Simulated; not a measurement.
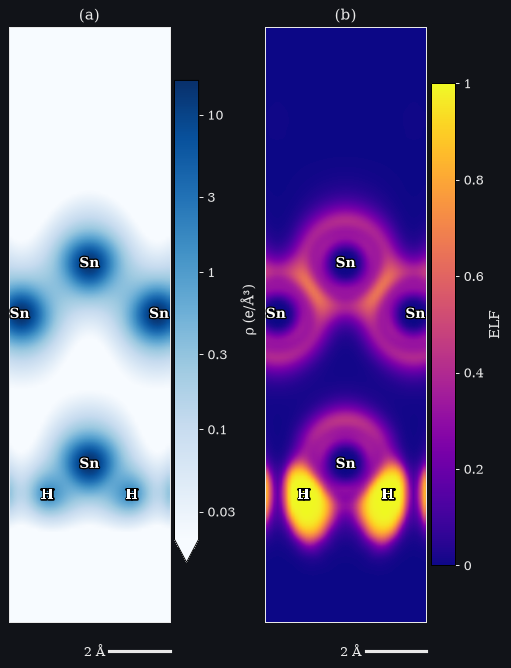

*Sn$_{7}$H$_{2}$ (slab). (a) valence electron density; (b) ELF on the (010) plane of the calculation cell, a cut from vacuum to vacuum.*

Changed on purpose from its base cell (Sn13 moved -0.771 A and Sn14 +0.746 A along the normal, the rest relaxed); not relaxed (largest force 0.5 eV/Å).

The calculation used DFT PBEsol, scalar-relativistic, plane waves, PAW.

The density is the valence pseudo-density of a PAW calculation; it isn't the true density close to the nuclei.

```
CELL_PARAMETERS angstrom
4.62558 0.00000 0.00000
0.00000 9.25116 0.00000
0.00000 0.00000 23.67847
ATOMIC_POSITIONS crystal
Sn 0.00000 0.25000 0.21184
Sn 0.00000 0.75000 0.21184
Sn 0.00000 0.50000 0.28091
Sn 0.00000 0.00000 0.28091
Sn 0.50000 0.50000 0.34998
Sn 0.50000 0.00000 0.34998
Sn 0.50000 0.74858 0.42179
Sn 0.50000 0.25120 0.41798
Sn 0.00000 0.73635 0.49294
Sn 0.00000 0.26965 0.48715
Sn 0.00000 0.99731 0.55949
Sn 0.00000 0.49364 0.57231
Sn 0.50000 0.16237 0.58238
Sn 0.50000 0.43034 0.64644
H 0.69541 0.25000 0.16941
H 0.30459 0.25000 0.16941
H 0.30276 0.75000 0.16884
H 0.69724 0.75000 0.16884
```

**Describe what can be read from this map.**

- The plane passes through Sn and H nuclei.
- Sn–H (1.73 Å): the density is about 1 e/Å³ at the midpoint; the ELF climbs to about 1 towards the hydrogen.
- Sn–Sn (2.86 Å): ρ is about 0.34 e/Å³ halfway; the ELF peaks at about 0.65 between the atoms.
- The density dies away to nearly zero in the vacuum.

The PBEsol relaxation behind this (18 atoms in its input) needed 3.1 min of wall time on 4 threads of Arm Neoverse V2, with a peak memory of 2.6 GiB. The command was `dft run input.yaml --threads 4 --pin off --max-ram 12288MiB --backend cpu --events-out ev --progress --plain --runs-dir out`. The host was shared with other jobs. The program was a development build.
